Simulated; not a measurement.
## Run report: C$_{2}$H$_{5}$BrOSi, single-point calculation

C$_{2}$H$_{5}$BrOSi, multiplicity 9, computed with UKS RPBE/def2-mTZVPP.

Some settings of this run were made unusual or wrong on purpose. The geometry comes from this level: PBE0-D4/def2-TZVP.

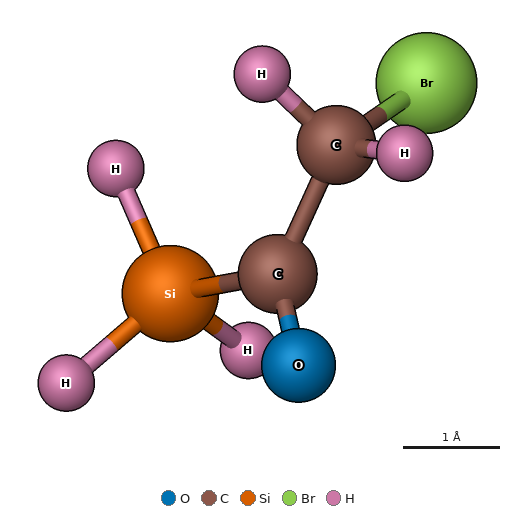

Figure 1. The structure as given in the input (ball-and-stick view, seen at a tilt). Bond lengths as drawn: Br–C 1.94 Å, C–C 1.51 Å, C–H 1.09 Å, C–O 1.21 Å, C–Si 1.94 Å and H–Si 1.48 Å.

**Input**
```yaml
crystal:
  periodic: [false, false, false]
  atoms:
    - {symbol: O, position_ang: [-0.380774, -1.382823, -1.341818]}
    - {symbol: C, position_ang: [-0.122829, -0.459316, -0.610719]}
    - {symbol: Si, position_ang: [0.475794, -0.807612, 1.199613]}
    - {symbol: C, position_ang: [-0.280716, 0.962210, -1.104280]}
    - {symbol: Br, position_ang: [-1.398955, 1.921150, 0.157532]}
    - {symbol: H, position_ang: [-0.706828, -1.112434, 2.039880]}
    - {symbol: H, position_ang: [1.361458, -1.993304, 1.111838]}
    - {symbol: H, position_ang: [1.217303, 0.353804, 1.753001]}
    - {symbol: H, position_ang: [0.678544, 1.480882, -1.121254]}
    - {symbol: H, position_ang: [-0.759798, 0.986243, -2.080792]}
basis:
  gaussian: {orbitals: def2-mTZVPP}
magnetization: {spin_polarized: true, initial_magnetization: 8}
hamiltonian: {xc: {name: RPBE}}
scf: {lower_state_search: light}
output: {forces: true}
```

Machine: 4 threads of Arm Neoverse V1, 23 GiB of memory available, shared host.

Launch command:
```bash
dft run in.yaml --threads 4 --pin off --events-out ev --progress --plain --max-ram 10444MiB
```

**Output**
```
Functional definition: RPBE
  name "RPBE"
  cite "Hammer, Hansen & Nørskov, Phys. Rev. B 59, 7413 (1999) doi:10.1103/PhysRevB.59.7413"
  cite "Perdew, Burke & Ernzerhof, Phys. Rev. Lett. 77, 3865 (1996) doi:10.1103/PhysRevLett.77.3865"
  parameter kappa = 0.804
  parameter beta = 0.06672455060314922
  exchange = rpbe_x(kappa = kappa, mu = beta*pi^2/3)
  correlation = pbe_c(beta = beta)
1419 factors; their error is unknown
mean field evaluation 1: about -82078.4078 eV, gradient 5.8e1 eV
mean field evaluation 2: about -81804.1334 eV, gradient 2.0e2 eV
mean field evaluation 4: about -82049.2674 eV, gradient 8.7e1 eV
mean field evaluation 8: about -82096.4062 eV, gradient 1.3e1 eV
mean field evaluation 16: about -82098.1380 eV, gradient 2.1e-1 eV
mean field evaluation 32: about -82098.1006 eV, gradient 1.3e-4 eV
mean field evaluation 64: about -82096.1906 eV, gradient 7.5e0 eV
mean field evaluation 96: about -82096.9547 eV, gradient 4.4e0 eV
mean field evaluation 128: about -82097.9408 eV, gradient 3.1e0 eV
mean field -82098.10061163 eV, -3017.0495493861 hartree, gradient 9.4e-6 eV, S^2 20.007130; 10 other end points of the search recorded, 0 dependent functions left out
the calculation of the forces begins
reference -82098.10066136 eV, -3017.0495512136 hartree; 41, 33 occupied and 109, 117 virtual orbitals, 1419 factors
Total energy: -82098.10066136 eV, -3017.0495512136 hartree
Atom 0 at    -0.380774    -1.382823    -1.341818 Å, force    -1.336051    -4.803670    -4.112127 eV/Å
Atom 1 at    -0.122829    -0.459316    -0.610719 Å, force     1.221172     3.495494     3.164808 eV/Å
Atom 2 at     0.475794    -0.807612     1.199613 Å, force    -3.042697     0.034091    -1.461096 eV/Å
Atom 3 at    -0.280716     0.962210    -1.104280 Å, force     3.052303    -3.288137    -2.748009 eV/Å
Atom 4 at    -1.398955     1.921150     0.157532 Å, force    -3.688735     3.220550     4.038002 eV/Å
Atom 5 at    -0.706828    -1.112434     2.039880 Å, force    -2.131134    -0.027896     1.314401 eV/Å
Atom 6 at     1.361458    -1.993304     1.111838 Å, force     2.775268    -1.546518    -0.318821 eV/Å
Atom 7 at     1.217303     0.353804     1.753001 Å, force     2.609772     1.957751     1.414202 eV/Å
Atom 8 at     0.678544     1.480882    -1.121254 Å, force     0.703741     0.580074    -0.440737 eV/Å
Atom 9 at    -0.759798     0.986243    -2.080792 Å, force    -0.163639     0.378260    -0.850622 eV/Å
Dipole moment:    -0.145556     0.770160    -0.424652 e Å
```

**Outcome**

| quantity | value |
| --- | --- |
| outcome | converged |
| total energy | −82098.1007 eV |
| ⟨S²⟩ | 20.007 |
| SCF solution under orbital rotations | stable |
| largest force (length of the vector) | 6.463 eV/Å |
| dipole moment | 4.28 D |
| wall time | 18 s (CPU time 67 s) |
| peak memory | 0.46 GiB |

This input holds a deliberate fault: spin. The program still converged; that alone doesn't make its numbers results for the intended system.
